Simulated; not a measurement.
# Single-point calculation, with input and output: C

- system: C (P1, 4 atoms in the cell)
- method: DFT PBE, scalar-relativistic, plane waves, PAW, no spin polarisation

The structure derives from an entry of the Crystallography Open Database. It belongs to a series of runs on one base structure; here: atom 1 (C) moved by (-0.600, +0.300) A along x and z. Figures and captions count atoms from 1; the log counts them from 0 in places.

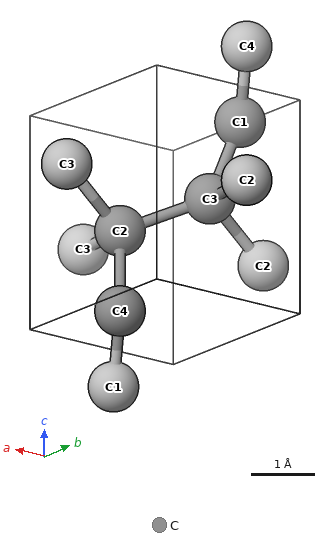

Fig. 1: The input geometry (ball-and-stick view of the cell of the calculation, set on other vectors, seen at an oblique angle; neighbours outside the cell are drawn fainter; atoms are numbered from 1 in the order of the input). Near neighbours in the crystal (not all of them lie inside the picture): C has 2 C at 1.28 to 1.54 Å; C has 4 C at 1.38 to 1.54 Å.

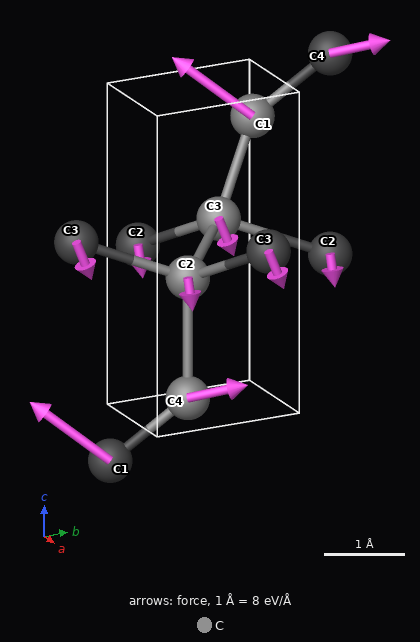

Fig. 2: Forces on the atoms as pink arrows (ball-and-stick view of the cell of the calculation, set on other vectors, seen slightly off an axis; neighbours outside the cell are drawn fainter; atoms are numbered from 1 in the order of the input). The largest act on C1 (10.19 eV/Å); C4 (6.46 eV/Å); C3 (4.63 eV/Å); C2 (3.56 eV/Å). The geometry is not a stationary point of this energy.

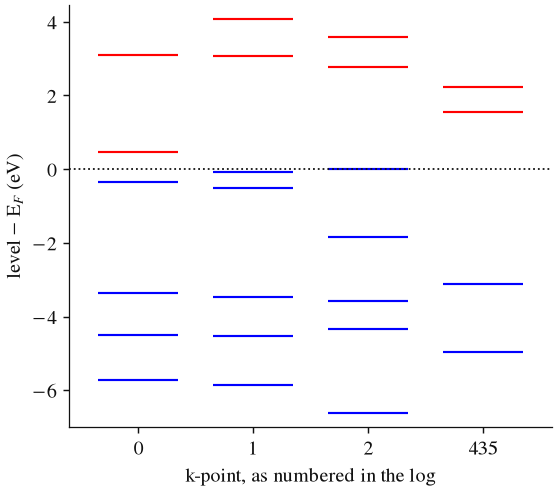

Fig. 3: Kohn–Sham levels near the Fermi level (dotted) at the few k-points that the log prints; levels within 0.02 eV of each other stand side by side. The system is metallic on the full mesh.

The input and output of the run follow.

**Input file**
```yaml
crystal:
  lattice:
    - [2.5220988435, 0.0, 0.0]
    - [-1.2610494217, 2.1842016693, 0.0]
    - [0.0, 0.0, 4.1186]
  atoms:
    - { symbol: C, position: [0.0954362336, 0.6666666667, 0.1353402855] }
    - { symbol: C, position: [0.6666666667, 0.3333333333, 0.5625] }
    - { symbol: C, position: [0.3333333333, 0.6666666667, 0.4375] }
    - { symbol: C, position: [0.6666666667, 0.3333333333, 0.9375] }
basis:
  ecutwfc: 420
kpoints:
  mp_grid: { grid: [12, 12, 6] }
hamiltonian:
  xc: pbe
scf:
  occupations: { method: methfessel_paxton, width: 0.2 }
output:
  forces: true
  stress: true
  eigenvalues: true
```

Run as:
```bash
dft run input.yaml --threads 1 --pin off --max-ram 2560MiB --backend cpu --events-out ev --progress --plain --runs-dir out
```

**Output**
```
Engine: dft, x86_64-unknown-linux-gnu
Pseudopotentials: kind: paw
Pseudopotential: C, paw, valence charge 4, recommended cutoff 420 eV (normal), C.paw
Functional definition: PBE
  parameter kappa = 0.804
  parameter beta = 0.06672455060314922
  exchange = pbe_x(kappa = kappa, mu = beta*pi^2/3)
  correlation = pbe_c(beta = beta)
Crystal: 4 atoms, lattice volume = 22.688 Å³
Basis set: ecut = 420 eV, 451 PW (Γ), exchange–correlation on 36×36×60 points (8 copies of the dense FFT grid, shifted against one another)
Bands: 12, of which v1, the nominal top of the filled ones, is band 8 counted from 1 (7 counted from 0)
Symmetry: 1 space group operations
Space group: P1 (ITA 1), of the structure as read, at distance tolerance 2.8e-5 Å
k-points: 436 of 864 (time reversal used)
Non-local potential: C, projectors of the file, l = 0: 2, l = 1: 2, l = 2: 1
PAW form: soft (Blöchl's): semilocal exchange-correlation on the pseudo side does not see the compensation charge
PAW one-centre angular grid: C, 110 points (default); XC on 64 Gauss nodes
Initial density: superposition of atomic densities (neutral atoms: chi_scale 0, normalization atom), corrected by the library's trained network
Initial wavefunctions: pseudopotential atomic-orbital guess
Functional: x = pbe(κ = 0.804, μ = 0.2195149727645171), c = pbe(β = 0.06672455060314922)
SCF iter   1: F=—  HF=-998.595467 eV  |F-HF|=—  |Δ(HF+E_count)|=         —  Δρ=1.95e-2  dr2=9.27e-2  ethr=1.77e-3  ⟨swp⟩=5.1  Hψ=29046  notcnv=0
preconditioner: auto → none  [metal: Δε(μ)=0.071 eV  Ē_g=15.745 eV  σ=0.200 eV  W_gap=0.29  n_scr=2 (ndim 8)  ℏωp=31.2 eV  f_vac=0.000  D(μ)=0.34/eV (n_scr^D=2)  sad-step TF]
SCF iter   2: F=—  HF=-998.584406 eV  |F-HF|=—  |Δ(HF+E_count)|=   1.11e-2  S|Δr|=    0.00e0  Δρ=1.21e-2  dr2=4.88e-2  ethr=5.79e-4  ⟨swp⟩=1.0  Hψ=8720  notcnv=0
SCF iter   3: F=—  HF=-998.569380 eV  |F-HF|=—  |Δ(HF+E_count)|=   1.50e-2  S|Δr|=    0.00e0  Δρ=1.87e-3  dr2=4.33e-4  ethr=3.05e-4  ⟨swp⟩=2.1  Hψ=7600  notcnv=0
SCF iter   4: F=—  HF=-998.569377 eV  |F-HF|=—  |Δ(HF+E_count)|=   3.49e-6  S|Δr|=    0.00e0  Δρ=4.41e-4  dr2=2.78e-5  ethr=2.71e-6  ⟨swp⟩=2.4  Hψ=10761  notcnv=0
SCF iter   5: F=—  HF=-998.569370 eV  |F-HF|=—  |Δ(HF+E_count)|=   7.07e-6  S|Δr|=    0.00e0  Δρ=1.18e-4  dr2=3.86e-6  ethr=1.74e-7  ⟨swp⟩=2.1  Hψ=7769  notcnv=0
SCF iter   6: F=-998.569369 eV  HF=-998.569369 eV  |F-HF|=2.25e-8  |Δ(HF+E_count)|=   7.10e-7  S|Δr|=    0.00e0  Δρ=2.55e-5  dr2=4.68e-8  ethr=6.25e-10  ⟨swp⟩=4.9  Hψ=28896  notcnv=0
SCF 1 converged in 6 iterations: F = -998.569369 eV  dr2 = 4.68e-8
  greatest PAW one-centre occupation: 0.702 electrons in one spin orbital (limit 2), on the C atom at site 0 (counted from 0), in its partial waves of l = 0
SCF converged after 6 iterations
Stability not checked: this state was not tested for a lower state beside it, because cold or Methfessel-Paxton smearing, or corrected tetrahedra, fill the levels in a way that the test cannot read (fill_not_monotonic; see scf.lower_state_search)
Free energy (F): -998.569369 eV
Harris-Foulkes:  -998.569369 eV  (|F-HF|=2.25e-8)
Internal energy: -998.569325 eV  (E = F + TS)
E sigma→0 (E₀):  -998.569358 eV
Entropy (-TS):   -0.000044 eV (-0.011 meV/atom)
Fermi energy:    14.496127 eV
Step filling:    the computed levels leave a gap of 0.0015 eV = 0.0 smearing widths at the electron count; against every level under it full and every level over it empty, smearing changes F+E_penalty+E_count by +0.094 meV and its σ→0 estimate by +0.105 meV
--- Per-component energies (eV) ---
  E_band       = 67.196244
  E_kinetic    = 373.876498
  E_local      = -269.103161  (includes V_loc(G=0)·N_el)
  E_nonlocal   = 110.315011
  E_hartree    = 60.957516
  E_xc         = -195.468090
  E_vxc        = -242.646961  (∫ρ·V_xc dr)
  E_paw        = -397.348753  (= ΣΔE_a)
  E_vpaw       = -27.159642  (= ΣTr[D̂ρ^β])
  E_aug_tail   = 0.000032  (compensation charges beyond the density's cutoff)
  E_ewald      = -681.798379
  E_smearing   = -0.000044  (= −TS)
  E_closure    = -0.000000  (closes the sum)
  Σ components = -998.569369   (vs F -998.569369, Δ=0.00e0)
--- Forces (eV/Å), atoms counted from 1 ---
  atom   1  C      5.97174935     5.59101295    -6.08348805
  atom   2  C     -0.48610300    -0.21988077     3.52423839
  atom   3  C     -2.09724353    -0.09522866     4.12867784
  atom   4  C     -3.38842314    -5.27585233    -1.56936896
  max |Σ_I F_I| component: 5.92e-5 eV/Å
--- Stress (GPa, compression-positive) ---
       59.261971     -13.165833      -4.429990
      -13.165838      21.124268      15.142276
       -4.429969      15.142344      58.514549
  P = ⅓ Tr σ = 46.3003 GPa (463.003 kbar)
--- Band table (eV; the first three rows and the last of 436) ---
  k-point 0: bands = ["-8.7005", "-2.3342", "-0.8709", "8.7705", "9.9945", "11.1226", "14.1496", "14.9565", "17.5793", "19.0618", "19.4852", "20.9611"]
  k-point 1: bands = ["-8.5491", "-3.6135", "0.6825", "8.6468", "9.9759", "11.0286", "13.9832", "14.4196", "17.5560", "18.5677", "19.6276", "21.1469"]
  k-point 2: bands = ["-8.1525", "-5.0153", "2.8491", "7.8885", "10.1552", "10.9230", "12.6470", "14.4990", "17.2717", "18.0916", "19.8943", "21.2756"]
  k-point 435: bands = ["-3.4644", "-1.5796", "-0.0717", "3.0612", "6.0760", "7.3210", "9.5400", "11.3831", "16.0343", "16.7371", "19.6534", "21.0713"]
```

**Key numbers**

```tsv
quantity	value
outcome	converged
space group (tolerance 0.01 Å)	P1 (1)
electrons treated	16
free energy	−998.5694 eV
Fermi energy	14.496 eV
gap on the k-point mesh	none (metallic)
pressure	46.30 GPa
largest force (length of the vector)	10.195 eV/Å
hardware	1 thread of Intel Xeon @ 2.50GHz (Skylake/Cascade Lake), 189 GiB of memory available, shared host
wall time	25 s
peak memory	0.43 GiB
```
